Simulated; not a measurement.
# Fe2Si: which magnetic order is lowest, part 2 of 2

Aim: find out whether Fe2Si carries moments, and which collinear order costs least.

Plane-wave spin-polarised DFT; first run at PBEsol; each input names its own settings.

So far, largest site moment (μB): step 2 (run 1 (ferro ++++)) 2.56; step 3 (run 2 (antiferro +−+−)) 2.56.

## 4. Start 3: antiferro q=(0,1/2,0) +−−+−++−

Level of this step: PBEsol; plane-wave spin-polarised DFT, collinear, default PAW files, self-consistent single point.

Wavevectors q are in fractions of the reciprocal vectors of the first cell as typed.

The cell is doubled to 12 atoms to hold this order.

input.yaml

```yaml
crystal:
  lattice:
    - [4.052, 0.0, 0.0]
    - [-4.052, 7.0182698722, 0.0]
    - [0.0, 0.0, 5.085]
  atoms:
    - { symbol: Fe, position: [0.0, 0.0, 0.0], spin: 2.8 }
    - { symbol: Fe, position: [0.0, 0.5, 0.0], spin: -2.8 }
    - { symbol: Fe, position: [0.0, 0.0, 0.5], spin: -2.8 }
    - { symbol: Fe, position: [0.0, 0.5, 0.5], spin: 2.8 }
    - { symbol: Fe, position: [0.3333333333, 0.3333333334, 0.78], spin: -2.8 }
    - { symbol: Fe, position: [0.3333333333, 0.8333333333, 0.78], spin: 2.8 }
    - { symbol: Fe, position: [0.6666666667, 0.1666666666, 0.22], spin: 2.8 }
    - { symbol: Fe, position: [0.6666666667, 0.6666666666, 0.22], spin: -2.8 }
    - { symbol: Si, position: [0.3333333333, 0.3333333334, 0.28] }
    - { symbol: Si, position: [0.3333333333, 0.8333333333, 0.28] }
    - { symbol: Si, position: [0.6666666667, 0.1666666666, 0.72] }
    - { symbol: Si, position: [0.6666666667, 0.6666666666, 0.72] }
magnetization:
  spin_polarized: true
kpoints:
  mp_grid: { grid: [10, 5, 8] }
hamiltonian:
  xc: pbesol
scf:
  occupations: { method: fermi_dirac, width: 0.05 }
  lower_state_search: "off"
checkpoint:
  write: ground.run
  compress: false
  write_wavefunctions: false
  write_every: 100000
```

Started as:

```sh
$ dft run input.yaml --threads 4 --pin off --max-ram 8192MiB --backend cpu --events-out ev --progress --plain --runs-dir out
```

Numbers of over 12 decimals in the logs are rounded to 6 here.

What it wrote:

```text
[...]
Crystal: 12 atoms, lattice volume = 144.607 Å³
Basis set: ecut = 420 eV, 2811 PW (Γ)
Bands: 100, of which v1, the nominal top of the filled ones, is band 72 counted from 1 (71 counted from 0)
Symmetry: 4 space group operations
[...]
k-points: 126 of 400
[...]
Starting moments: Σ|m| = 22.4 μB on 8 of 12 sites
[...]
Free energy (F): -38079.527753 eV
[...]
Internal energy: -38079.400243 eV  (E = F + TS)
E sigma→0 (E₀):  -38079.463998 eV
Entropy (-TS):   -0.127510 eV (-10.626 meV/atom)
Fermi energy:    15.845132 eV
[...]
[key lines of the parts left out:]
SCF converged after 52 iterations
Magnetization: -0.0003 μB (71.9998 up, 72.0002 down)
```

Wall time 1.9 min (4 threads of Intel Xeon Platinum 8559C (Emerald Rapids), shared host); peak memory 2.4 GiB; 7.3 min of CPU time.

Site moment by atom:

| atom | site moment (μB) |
| --- | --- |
| Fe1 | 2.52 |
| Fe2 | -2.52 |
| Fe3 | -0.98 |
| Fe4 | 0.98 |
| Fe5 | -1.09 |
| Fe6 | 1.09 |
| Fe7 | 1.09 |
| Fe8 | -1.09 |
| Si9 | 0.00 |
| Si10 | 0.00 |
| Si11 | 0.00 |
| Si12 | 0.00 |

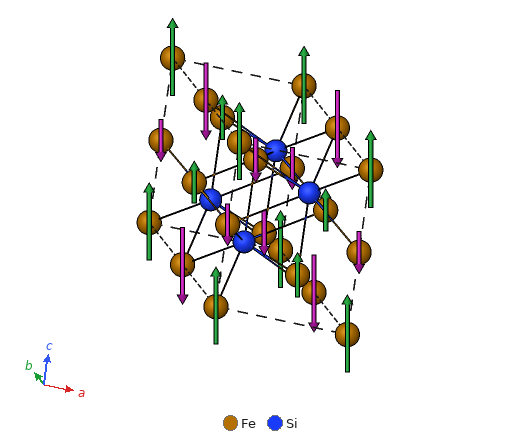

Site moment as arrows, the longest 2.52 μB. Up and down stand for the sign. Arrows give size and sign along the axis of quantisation, drawn up and down the page. Each arrow also spans its atom, so small moments look longer than they are. The two directions have two colours. Bonds to atoms that aren't drawn are left out. Some periodic images of atoms are drawn too.

The run ends antiferromagnetic, with moments up to 2.52 μB, 59.0 meV an atom above the first run in free energy.

## 5. Order 4, typed as antiferro q=(0,0,1/2) +−+−−++−

A self-consistent run from these starting moments shows which magnetic state they lead to.

The cell is doubled to 12 atoms to hold this order.

This run holds the same structure in another cell (b 8.104 → 4.052 Å, c 5.085 → 10.170 Å).

input.yaml, the sections that differ from step 4:

```yaml
crystal:
  lattice:
    - [4.052, 0.0, 0.0]
    - [-2.026, 3.5091349361, 0.0]
    - [0.0, 0.0, 10.17]
  atoms:
    - { symbol: Fe, position: [0.0, 0.0, 0.0], spin: 2.8 }
    - { symbol: Fe, position: [0.0, 0.0, 0.5], spin: -2.8 }
    - { symbol: Fe, position: [0.0, 0.0, 0.25], spin: 2.8 }
    - { symbol: Fe, position: [0.0, 0.0, 0.75], spin: -2.8 }
    - { symbol: Fe, position: [0.3333333333, 0.6666666667, 0.39], spin: -2.8 }
    - { symbol: Fe, position: [0.3333333333, 0.6666666667, 0.89], spin: 2.8 }
    - { symbol: Fe, position: [0.6666666667, 0.3333333333, 0.11], spin: 2.8 }
    - { symbol: Fe, position: [0.6666666667, 0.3333333333, 0.61], spin: -2.8 }
    - { symbol: Si, position: [0.3333333333, 0.6666666667, 0.14] }
    - { symbol: Si, position: [0.3333333333, 0.6666666667, 0.64] }
    - { symbol: Si, position: [0.6666666667, 0.3333333333, 0.36] }
    - { symbol: Si, position: [0.6666666667, 0.3333333333, 0.86] }
kpoints:
  mp_grid: { grid: [10, 10, 4] }
# magnetization, hamiltonian, scf, checkpoint: as in step 4
```

What it wrote:

```text
[...]
Crystal: 12 atoms, lattice volume = 144.607 Å³
Basis set: ecut = 420 eV, 2829 PW (Γ)
Bands: 100, of which v1, the nominal top of the filled ones, is band 72 counted from 1 (71 counted from 0)
Symmetry: 6 space group operations
[...]
k-points: 50 of 400 (time reversal used)
[...]
Starting moments: Σ|m| = 22.4 μB on 8 of 12 sites
[...]
Free energy (F): -38079.976284 eV
[...]
Internal energy: -38079.860916 eV  (E = F + TS)
E sigma→0 (E₀):  -38079.918600 eV
Entropy (-TS):   -0.115367 eV (-9.614 meV/atom)
Fermi energy:    15.943120 eV
[...]
[key lines of the parts left out:]
SCF converged after 31 iterations
Magnetization: 0.0000 μB (72.0000 up, 72.0000 down)
```

Elapsed: 22 s, on 4 threads; peak memory 1.2 GiB; 85 s of CPU time.

The run ends antiferromagnetic, with moments up to 2.57 μB, 21.6 meV an atom above the first run in free energy.

## 6. Ranking

Lowest of the starts tried; no proof of the ground state; «order kept» is no where a typed moment turned over or fell under 0.15 μB. Ranking, by row:

| typed order | final state | order kept | energy over the lowest (meV an atom) | energy (meV a magnetic atom) | largest moment (μB) | net moment (μB a cell) | atoms |
| --- | --- | --- | --- | --- | --- | --- | --- |
| antiferro +-+- | ferromagnetic | no | 0 | 0 | 2.56 | 6.926 | 6 |
| ferro ++++ | ferromagnetic | yes | 0 | 0 | 2.56 | 6.926 | 6 |
| antiferro q=(0,0,1/2) +-+--++- | antiferromagnetic | yes | 21.58 | 32.37 | 2.569 | 0 | 12 |
| antiferro q=(0,1/2,0) +--+-++- | antiferromagnetic | yes | 58.96 | 88.44 | 2.52 | 0 | 12 |

## 7. Outcome

```json
{"lowest state found": "ferromagnetic (typed antiferro +−+−)", "largest site moment in that state": "2.56 μB", "net moment a cell in that state": "6.93 μB", "next state": "antiferromagnetic, 32.4 meV a magnetic atom higher"}
```

What this shows: Of the runs that finished, the ferromagnetic state from the start «antiferro +−+−» lies lowest, with moments up to 2.56 μB, 32 meV a magnetic atom below the next, an antiferromagnetic state. 1 of 4 starts lost or turned typed moments, so their energies belong to the state reached, not the one typed.

To bear in mind: Only free energies at a smearing of 0.05 eV are compared; with states at the Fermi level the differences shift at zero width. Only 3 distinct end states were reached, which is no proof of the ground state: further patterns and wavevectors are not in the ranking. The cell is a database entry; whether it is the phase that this substance takes at low temperature was not checked, so the results belong to this structure alone. The program's own search for lower states was off in the run that this rests on.

[Logs and program files are shortened in this print: banners, set-up blocks, solver, clock and traceback lines can be left out without a mark of their own.]

[Logs are printed without paths, hosts, clocks, repeated set-up lines and the standing remarks that a program may print on its own settings, such as how far it seeks lower states.]

[Hosts, paths, dates, database ids (printed as entryN), source tags and the programs' standing remarks are cut or masked in the printed files.]

[Where a cell is said to come from a database of computed structures, the database is the Materials Project.]
